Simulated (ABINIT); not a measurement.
# The band structure of CsH

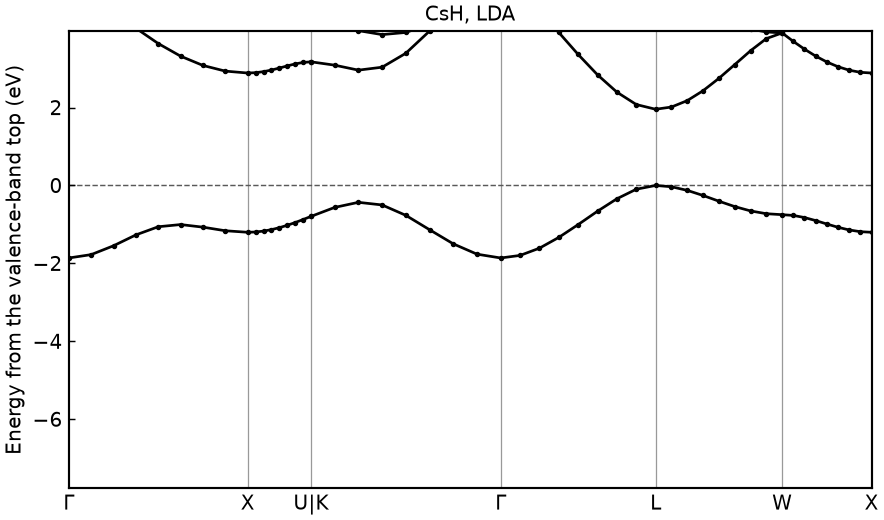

CsH (space group Fm3̄m, No. 225); a = 6.376 Å. These bands were taken from an LDA calculation by ABINIT (a plane-wave cutoff of 844 eV). Dots are the computed points. Zero is the top of the valence band.

Both band edges lie at L on this path. The gap is 1.96 eV and direct on this path, to within 0.01 eV. The uppermost valence band stands alone and spans 1.9 eV. Gaps from LDA tend to fall short of measured ones, often by a third or more. Spin–orbit coupling isn't included.

| point | highest filled (eV) | lowest empty (eV) | difference (eV) |
| --- | --- | --- | --- |
| Γ | −1.86 | 5.02 | 6.88 |
| X | −1.20 | 2.89 | 4.09 |
| U | −0.79 | 3.17 | 3.97 |
| K | −0.79 | 3.17 | 3.97 |
| L | 0.00 | 1.96 | 1.96 |
| W | −0.75 | 3.92 | 4.67 |

Some of these levels lie outside the frame of the plot.

Measured cost of this study's runs, whether or not they are used above (ABINIT, LDA, CsH, 2 atoms, cutoff 31 Ha), all on 1 thread of Arm Neoverse V1, shared host:

| run | k-mesh | wall time |
| --- | --- | --- |
| SCF | 6×6×6 | 20 s |
| bands | – | 50 s |

Each time is that of one step. Some steps read the files of earlier runs, which need not all be listed here.
